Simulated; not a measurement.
# Valence spectra of GaGeTe from ultraviolet to X-rays

GaGeTe (space group R3̄m, No. 166), a = 4.072 Å and c = 36.015 Å. Computed with r²SCAN (a plane-wave cutoff of 500 eV and 8 × 8 × 8 k-points); the density of states was taken on 12 × 12 × 12 k-points. Each shell's density of states is weighted with its atomic cross section and its angular factor (unpolarised light, analyser at 90°) and broadened (Gaussian of 0.35 eV, Lorentzian of 0.2 eV growing by 0.03 eV per eV of depth).

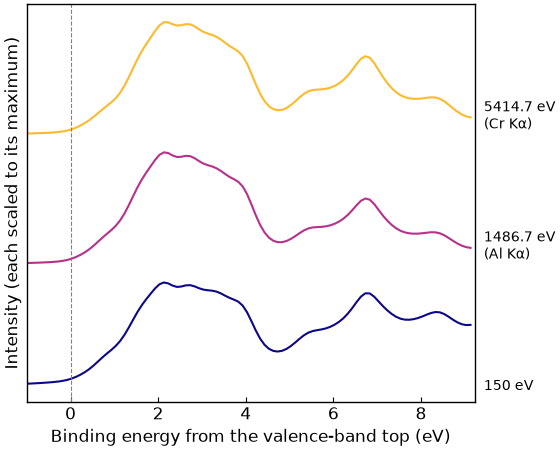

Shares of the plotted intensity:

| photon energy | Te 5p (%) | Ga 3d (%) | Ge 4p (%) | Ga 4s (%) |
| --- | --- | --- | --- | --- |
| 150 eV | 20 | 29 | 13 | 11 |
| 1486.7 eV (Al Kα) | 48 | 3 | 17 | 11 |
| 5414.7 eV (Cr Kα) | 53 | 0 | 9 | 14 |

The strongest peak in the plot stays near 2.1 eV at every photon energy. Te 5p gives 20 % of the plotted intensity at 150 eV and 53 % at 5414.7 eV. Other strong lines lie outside the plot: Te 5s at 11.6 eV (with 1486.7 and 5414.7 eV photons), Ga 3d at 15.7 eV and Ge 3d at 25.0 eV. Measured levels of such inner shells lie deeper. With the lifetime broadening chosen here, their tails reach into the plot and count in the shares.

Measured spectra hold satellites and a background too, and their peaks are shifted by self-energy effects. The run has no spin–orbit coupling, which matters for Te.

Run time: 43 s on 4 threads of Intel Xeon Platinum 8375C at 2.90GHz (Ice Lake), shared host (SCF, fields at the nuclei and DOS, r2SCAN, GaGeTe, 6 atoms, k-mesh 8×8×8, cutoff 500 eV, dense mesh 12×12×12).
